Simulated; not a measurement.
**Single-point calculation, with input and output: LaFeAsO (part 1 of 2)**

LaFeAsO (8 atoms in the cell), computed with DFT PBE, scalar-relativistic, plane waves, PAW, spin-polarised.

The structure derives from an entry of the Crystallography Open Database. Figures and captions count atoms from 1; the log counts them from 0 in places.

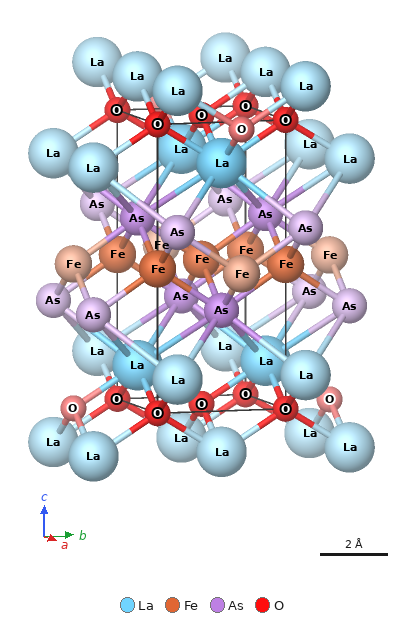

**Figure 1.** The input geometry (ball-and-stick view of the cell of the calculation, seen slightly off an axis; neighbours outside the cell are drawn fainter). An atom can appear more than once, as a periodic image.

**Key numbers**

```json
{"quantity": "outcome", "value": "converged"}
{"quantity": "space group (tolerance 0.01 Å)", "value": "P4/nmm (129)"}
{"quantity": "electrons treated", "value": "96"}
{"quantity": "free energy", "value": "−32317.7452 eV"}
{"quantity": "Fermi energy", "value": "12.641 eV"}
{"quantity": "gap on the k-point mesh", "value": "none (metallic)"}
{"quantity": "net moment of the cell", "value": "0.00 μB"}
{"quantity": "integrated absolute moment", "value": "4.29 μB"}
{"quantity": "pressure", "value": "−0.37 GPa"}
{"quantity": "largest force (length of the vector)", "value": "0.541 eV/Å"}
{"quantity": "hardware", "value": "2 threads of Arm Neoverse N1, 98 GiB of memory available, shared host"}
{"quantity": "wall time", "value": "11 min (CPU time 22 min)"}
{"quantity": "peak memory", "value": "1.8 GiB"}
```

**Remarks**

Notes on the run: some starting moments were not kept.

**Input**
```yaml
crystal:
  lattice:
    - [4.03533, 0.0, 0.0]
    - [0.0, 4.03533, 0.0]
    - [0.0, 0.0, 8.7409]
  atoms:
    - { symbol: La, position: [0.5, 0.0, 0.14154] }
    - { symbol: La, position: [0.0, 0.5, 0.85846] }
    - { symbol: Fe, position: [0.0, 0.0, 0.5], spin: 4.0 }
    - { symbol: Fe, position: [0.5, 0.5, 0.5], spin: 4.0 }
    - { symbol: As, position: [0.5, 0.0, 0.6512] }
    - { symbol: As, position: [0.0, 0.5, 0.3488] }
    - { symbol: O, position: [0.0, 0.0, 0.0] }
    - { symbol: O, position: [0.5, 0.5, 0.0] }
magnetization:
  spin_polarized: true
basis:
  ecutwfc: 420
  fft_grid_basis: typed
kpoints:
  mp_grid: { grid: [6, 6, 4] }
hamiltonian:
  xc: pbe
  pseudopotentials: { kind: paw }
scf:
  occupations: { method: gaussian, width: 0.05 }
output:
  forces: true
  stress: true
  eigenvalues: true
  bader: true
  write_density: true
  volumetric_format: npy
  populations: true
  elf: true
```

Run as:
```bash
dft run input.yaml --threads 2 --pin off --max-ram 4096MiB --backend cpu --events-out ev --progress --plain --runs-dir out
```

**Log**
```
La: projections on atomic orbitals take those of the free atom [Kr 4d10] 4f0 5s2 5p6 5d1 6s2, of charge +0.00 (hamiltonian.pseudopotentials.projection_atoms); the dataset's partial waves leave at most 1.9e-5 of an orbital's norm unspanned inside its sphere
Engine: dft, aarch64-unknown-linux-gnu
Pseudopotentials: kind: paw
Pseudopotential: La, paw, valence charge 11, recommended cutoff 420 eV (normal), La.paw
Pseudopotential: Fe, paw, valence charge 16, recommended cutoff 420 eV (normal), Fe.paw
Pseudopotential: As, paw, valence charge 15, recommended cutoff 420 eV (normal), As.paw
Pseudopotential: O, paw, valence charge 6, recommended cutoff 420 eV (normal), O.paw
Functional definition: PBE
  parameter kappa = 0.804
  parameter beta = 0.06672455060314922
  exchange = pbe_x(kappa = kappa, mu = beta*pi^2/3)
  correlation = pbe_c(beta = beta)
Crystal: 8 atoms, lattice volume = 142.336 Å³
Basis set: ecut = 420 eV, 2773 PW (Γ), exchange–correlation on 54×54×120 points (8 copies of the dense FFT grid, shifted against one another)
Bands: 63, of which v1, the nominal top of the filled ones, is band 48 counted from 1 (47 counted from 0)
Symmetry: 16 space group operations
Space group: P4/nmm (ITA 129), of the structure as read, at distance tolerance 5.2e-5 Å
Magnetic group: BNS 129.411 (UNI 1071), of the structure as read, at distance tolerance 5.2e-5 Å
k-points: 30 of 144
Non-local potential: La, projectors of the file, l = 0: 3, l = 1: 2, l = 2: 2, l = 3: 3
Non-local potential: Fe, projectors of the file, l = 0: 3, l = 1: 2, l = 2: 3, l = 3: 1
Non-local potential: As, projectors of the file, l = 0: 2, l = 1: 2, l = 2: 3, l = 3: 1
Non-local potential: O, projectors of the file, l = 0: 2, l = 1: 2, l = 2: 1
PAW form: soft (Blöchl's): semilocal exchange-correlation on the pseudo side does not see the compensation charge
PAW one-centre angular grid: La, 590 points (default); XC on 64 Gauss nodes
PAW one-centre angular grid: Fe, 590 points (default); XC on 64 Gauss nodes
PAW one-centre angular grid: As, 590 points (default); XC on 64 Gauss nodes
PAW one-centre angular grid: O, 110 points (default); XC on 64 Gauss nodes
Initial density: superposition of atomic densities (chi_scale 0.1, normalization cell, long waves kept (reshape's long-wave potential 0.64 eV rms))
Starting moments: Σ|m| = 8 μB on 2 of 8 sites
Initial wavefunctions: pseudopotential atomic-orbital guess
Functional: x = pbe(κ = 0.804, μ = 0.2195149727645171), c = pbe(β = 0.06672455060314922)
SCF iter   1: F=—  HF=-32317.122696 eV  |F-HF|=—  |Δ(HF+E_count)|=         —  Δρ=5.54e-2 (↑5.54e-2 ↓4.96e-2)  dr2=7.50e0  dr2_m=2.34e0  M=5.647 μB ∫|m|=5.874 μB  β_m=0.30  ethr=3.10e-3  ⟨swp⟩=6.2  Hψ=13517  notcnv=0
Mixer restart at iter 1: flushing history
preconditioner: auto → Kerker (q_TF=auto, 2.555 Å⁻¹)  [metal: Δε(μ)=0.046 eV  Ē_g=9.105 eV  σ=0.050 eV  W_gap=0.41  n_scr=38 (ndim 8)  ℏωp=23.3 eV  f_vac=0.000  D(μ)=2.97/eV (n_scr^D=16)]
spin=Collinear: Kerker preconditioning applied to the charge; magnetization (m = ρ↑ − ρ↓) channel mixes plain (no charge-response kernel on spin).
SCF iter   2: F=—  HF=-32316.651052 eV  |F-HF|=—  |Δ(HF+E_count)|=   4.72e-1  Δρ=4.25e-2 (↑3.90e-2 ↓4.25e-2)  dr2=3.02e0  dr2_m=1.91e0  M=5.196 μB ∫|m|=5.476 μB  β_m=0.62  ethr=3.10e-3  ⟨swp⟩=2.5  Hψ=6069  notcnv=0  defer=515
SCF iter   3: F=—  HF=-32317.731163 eV  |F-HF|=—  |Δ(HF+E_count)|=    1.08e0  Δρ=3.58e-2 (↑3.30e-2 ↓3.58e-2)  dr2=2.61e0  dr2_m=1.42e0  M=3.891 μB ∫|m|=4.440 μB  β_m=0.30  ethr=3.10e-3  ⟨swp⟩=2.8  Hψ=4875  notcnv=0  defer=516
SCF iter   4: F=—  HF=-32317.717806 eV  |F-HF|=—  |Δ(HF+E_count)|=   1.34e-2  Δρ=2.36e-2 (↑1.96e-2 ↓2.36e-2)  dr2=1.74e0  dr2_m=5.72e-1  M=3.333 μB ∫|m|=3.953 μB  β_m=0.83  ethr=2.72e-3  ⟨swp⟩=2.2  Hψ=4746  notcnv=0  defer=544
SCF iter   5: F=—  HF=-32317.790209 eV  |F-HF|=—  |Δ(HF+E_count)|=         —  Δρ=4.61e-2 (↑4.61e-2 ↓2.90e-2)  dr2=6.41e-1  dr2_m=1.79e0  M=1.042 μB ∫|m|=1.901 μB  β_m=0.83  ethr=1.81e-3  ⟨swp⟩=3.1  Hψ=5539  notcnv=0  defer=533
Mixer restart at iter 5: flushing history
SCF iter   6: F=—  HF=-32317.744044 eV  |F-HF|=—  |Δ(HF+E_count)|=   4.62e-2  Δρ=2.79e-2 (↑6.30e-3 ↓2.79e-2)  dr2=9.91e-1  dr2_m=3.40e-1  M=0.798 μB ∫|m|=1.416 μB  β_m=0.91  ethr=6.68e-4  ⟨swp⟩=3.4  Hψ=7887  notcnv=0  defer=571
SCF iter   7: F=—  HF=-32317.817026 eV  |F-HF|=—  |Δ(HF+E_count)|=   7.30e-2  Δρ=2.63e-2 (↑2.63e-2 ↓1.58e-2)  dr2=1.74e0  dr2_m=3.86e-2  M=0.781 μB ∫|m|=1.283 μB  β_m=0.76  ethr=6.68e-4  ⟨swp⟩=4.1  Hψ=8126  notcnv=0  defer=562
SCF iter   8: F=—  HF=-32317.604280 eV  |F-HF|=—  |Δ(HF+E_count)|=   2.13e-1  Δρ=3.42e-3 (↑1.53e-3 ↓3.42e-3)  dr2=1.21e-1  dr2_m=3.08e-3  M=0.649 μB ∫|m|=1.031 μB  β_m=0.88  ethr=6.68e-4  ⟨swp⟩=3.2  Hψ=7840  notcnv=0  defer=573
SCF iter   9: F=—  HF=-32317.585217 eV  |F-HF|=—  |Δ(HF+E_count)|=   1.91e-2  Δρ=7.80e-4 (↑5.94e-4 ↓7.80e-4)  dr2=1.64e-2  dr2_m=7.06e-5  M=0.570 μB ∫|m|=0.860 μB  β_m=0.85  ethr=1.26e-4  ⟨swp⟩=2.8  Hψ=5179  notcnv=0  defer=575
SCF iter  10: F=—  HF=-32317.582639 eV  |F-HF|=—  |Δ(HF+E_count)|=   2.58e-3  Δρ=2.13e-3 (↑5.46e-4 ↓2.13e-3)  dr2=7.23e-3  dr2_m=1.25e-3  M=0.565 μB ∫|m|=0.839 μB  β_m=0.89  ethr=1.71e-5  ⟨swp⟩=2.1  Hψ=7014  notcnv=0  defer=569
SCF iter  11: F=—  HF=-32317.582706 eV  |F-HF|=—  |Δ(HF+E_count)|=   6.77e-5  Δρ=1.01e-3 (↑3.57e-4 ↓1.01e-3)  dr2=2.11e-3  dr2_m=3.86e-4  M=0.583 μB ∫|m|=0.876 μB  β_m=0.89  ethr=7.53e-6  ⟨swp⟩=2.0  Hψ=6217  notcnv=0  defer=569
SCF iter  12: F=—  HF=-32317.582334 eV  |F-HF|=—  |Δ(HF+E_count)|=   3.72e-4  Δρ=4.99e-4 (↑4.99e-4 ↓1.80e-4)  dr2=4.16e-4  dr2_m=7.40e-5  M=0.596 μB ∫|m|=0.900 μB  β_m=0.95  ethr=2.19e-6  ⟨swp⟩=2.3  Hψ=5521  notcnv=0  defer=569
SCF iter  13: F=—  HF=-32317.582389 eV  |F-HF|=—  |Δ(HF+E_count)|=   5.43e-5  Δρ=3.67e-4 (↑3.67e-4 ↓1.94e-4)  dr2=1.36e-4  dr2_m=8.42e-5  M=0.605 μB ∫|m|=0.914 μB  β_m=0.87  ethr=4.34e-7  ⟨swp⟩=2.0  Hψ=6133  notcnv=0  defer=569
SCF iter  14: F=—  HF=-32317.582378 eV  |F-HF|=—  |Δ(HF+E_count)|=   1.08e-5  Δρ=2.64e-4 (↑1.57e-4 ↓2.64e-4)  dr2=1.55e-5  dr2_m=5.56e-5  M=0.620 μB ∫|m|=0.937 μB  β_m=0.87  ethr=1.41e-7  ⟨swp⟩=2.0  Hψ=6287  notcnv=0  defer=569
SCF iter  15: F=—  HF=-32317.582447 eV  |F-HF|=—  |Δ(HF+E_count)|=   6.91e-5  Δρ=3.79e-4 (↑2.62e-4 ↓3.79e-4)  dr2=2.01e-5  dr2_m=1.32e-4  M=0.656 μB ∫|m|=0.986 μB  β_m=0.94  ethr=1.61e-8  ⟨swp⟩=3.0  Hψ=7025  notcnv=0  defer=569
SCF iter  16: F=—  HF=-32317.582394 eV  |F-HF|=—  |Δ(HF+E_count)|=   5.31e-5  Δρ=3.05e-4 (↑2.02e-4 ↓3.05e-4)  dr2=1.50e-5  dr2_m=8.28e-5  M=0.628 μB ∫|m|=0.949 μB  β_m=0.97  ethr=1.61e-8  ⟨swp⟩=2.6  Hψ=6854  notcnv=0  defer=569
SCF iter  17: F=-32317.582444 eV  HF=-32317.582472 eV  |F-HF|=2.74e-5  |Δ(HF+E_count)|=   7.79e-5  Δρ=4.01e-4 (↑4.01e-4 ↓3.34e-4)  dr2=1.09e-5  dr2_m=1.74e-4  M=0.658 μB ∫|m|=0.988 μB  β_m=0.97  ethr=1.57e-8  ⟨swp⟩=2.5  Hψ=6930  notcnv=0  defer=569
SCF iter  18: F=-32317.582502 eV  HF=-32317.582549 eV  |F-HF|=4.70e-5  |Δ(HF+E_count)|=   7.73e-5  Δρ=5.29e-4 (↑3.93e-4 ↓5.29e-4)  dr2=3.18e-5  dr2_m=2.76e-4  M=0.687 μB ∫|m|=1.027 μB  β_m=0.54  ethr=1.14e-8  ⟨swp⟩=2.8  Hψ=6954  notcnv=0  defer=569
SCF iter  19: F=-32317.582614 eV  HF=-32317.582643 eV  |F-HF|=2.86e-5  |Δ(HF+E_count)|=   9.36e-5  Δρ=5.03e-4 (↑4.75e-4 ↓5.03e-4)  dr2=6.64e-6  dr2_m=3.10e-4  M=0.715 μB ∫|m|=1.065 μB  β_m=0.63  ethr=1.14e-8  ⟨swp⟩=2.6  Hψ=7052  notcnv=0  defer=569
SCF iter  20: F=-32317.582726 eV  HF=-32317.582736 eV  |F-HF|=1.06e-5  |Δ(HF+E_count)|=   9.35e-5  Δρ=1.40e-4 (↑1.40e-4 ↓1.22e-4)  dr2=1.70e-5  dr2_m=1.76e-5  M=0.753 μB ∫|m|=1.124 μB  β_m=0.75  ethr=6.91e-9  ⟨swp⟩=3.0  Hψ=7992  notcnv=0  defer=569
SCF iter  21: F=-32317.582600 eV  HF=-32317.582789 eV  |F-HF|=1.89e-4  |Δ(HF+E_count)|=   5.31e-5  Δρ=9.44e-4 (↑7.63e-4 ↓9.44e-4)  dr2=1.18e-4  dr2_m=9.49e-4  M=0.775 μB ∫|m|=1.171 μB  β_m=0.75  ethr=6.91e-9  ⟨swp⟩=3.1  Hψ=8494  notcnv=0  defer=569  recentre
SCF iter  22: F=-32317.582673 eV  HF=-32317.582708 eV  |F-HF|=3.49e-5  |Δ(HF+E_count)|=   8.14e-5  Δρ=5.03e-4 (↑4.78e-4 ↓5.03e-4)  dr2=6.42e-6  dr2_m=3.14e-4  M=0.731 μB ∫|m|=1.089 μB  β_m=0.75  ethr=6.91e-9  ⟨swp⟩=3.5  Hψ=9819  notcnv=0  defer=569  recentre
SCF iter  23: F=-32317.582734 eV  HF=-32317.582745 eV  |F-HF|=1.07e-5  |Δ(HF+E_count)|=   3.68e-5  Δρ=2.50e-4 (↑1.84e-4 ↓2.50e-4)  dr2=6.50e-6  dr2_m=6.15e-5  M=0.752 μB ∫|m|=1.124 μB  β_m=0.67  ethr=6.69e-9  ⟨swp⟩=3.0  Hψ=7582  notcnv=0  defer=569
SCF iter  24: F=-32317.582745 eV  HF=-32317.582747 eV  |F-HF|=1.66e-6  |Δ(HF+E_count)|=   1.84e-6  Δρ=6.36e-5 (↑5.01e-5 ↓6.36e-5)  dr2=1.40e-6  dr2_m=4.18e-6  M=0.761 μB ∫|m|=1.141 μB  β_m=0.60  ethr=6.69e-9  ⟨swp⟩=2.7  Hψ=6960  notcnv=0  defer=569
SCF iter  25: F=-32317.582746 eV  HF=-32317.582746 eV  |F-HF|=6.31e-7  |Δ(HF+E_count)|=   8.87e-8  Δρ=4.87e-5 (↑4.87e-5 ↓4.61e-5)  dr2=4.31e-7  dr2_m=2.91e-6  M=0.761 μB ∫|m|=1.141 μB  β_m=0.55  ethr=1.46e-9  ⟨swp⟩=2.0  Hψ=4165  notcnv=0  defer=569
SCF iter  26: F=-32317.582746 eV  HF=-32317.582746 eV  |F-HF|=5.37e-8  |Δ(HF+E_count)|=   5.78e-8  Δρ=1.50e-5 (↑1.19e-5 ↓1.50e-5)  dr2=5.62e-8  dr2_m=2.33e-7  M=0.759 μB ∫|m|=1.137 μB  β_m=0.78  ethr=4.49e-10  ⟨swp⟩=2.9  Hψ=6851  notcnv=0  defer=569
SCF iter  27: F=-32317.582746 eV  HF=-32317.582746 eV  |F-HF|=1.32e-8  |Δ(HF+E_count)|=   1.63e-9  Δρ=2.30e-6 (↑1.03e-6 ↓2.30e-6)  dr2=1.96e-8  dr2_m=2.48e-9  M=0.760 μB ∫|m|=1.138 μB  β_m=0.88  ethr=5.86e-11  ⟨swp⟩=2.3  Hψ=6670  notcnv=0  defer=569
SCF iter  28: F=-32317.582746 eV  HF=-32317.582746 eV  |F-HF|=8.68e-8  |Δ(HF+E_count)|=   5.43e-9  Δρ=4.69e-6 (↑1.94e-6 ↓4.69e-6)  dr2=8.99e-8  dr2_m=2.73e-9  M=0.760 μB ∫|m|=1.138 μB  β_m=0.94  ethr=2.04e-11  ⟨swp⟩=9.6  Hψ=17763  notcnv=0
SCF iter  29: F=-32317.582746 eV  HF=-32317.582746 eV  |F-HF|=2.12e-8  |Δ(HF+E_count)|=   5.12e-9  Δρ=2.73e-6 (↑7.34e-7 ↓2.73e-6)  dr2=2.19e-8  dr2_m=1.60e-9  M=0.760 μB ∫|m|=1.138 μB  ethr=2.04e-11  ⟨swp⟩=3.0  Hψ=8868  notcnv=0
SCF 1 converged in 29 iterations: F = -32317.582746 eV  dr2 = 2.19e-8
  greatest PAW one-centre occupation: 1.001 electrons in one spin orbital (limit 2), on the Fe atom at site 3 (counted from 0), in its partial waves of l = 1
Symmetry: 8 space group operations
k-points: 30 of 144 (time reversal used)
Initial density: read from a saved state, or passed on in memory by an earlier SCF of this step, an earlier step, the calling program or the single point that the run made first
Starting moments: Σ|m| = 8 μB on 2 of 8 sites; this step starts from the density that it was given
Initial wavefunctions: those read from a saved state, or passed on in memory by an earlier step or the calling program
iter 1 solved again at ethr=2.28e-11 eV; its pass at ethr=1.04e-6 eV (dr2=2.19e-8 eV) is discarded
```
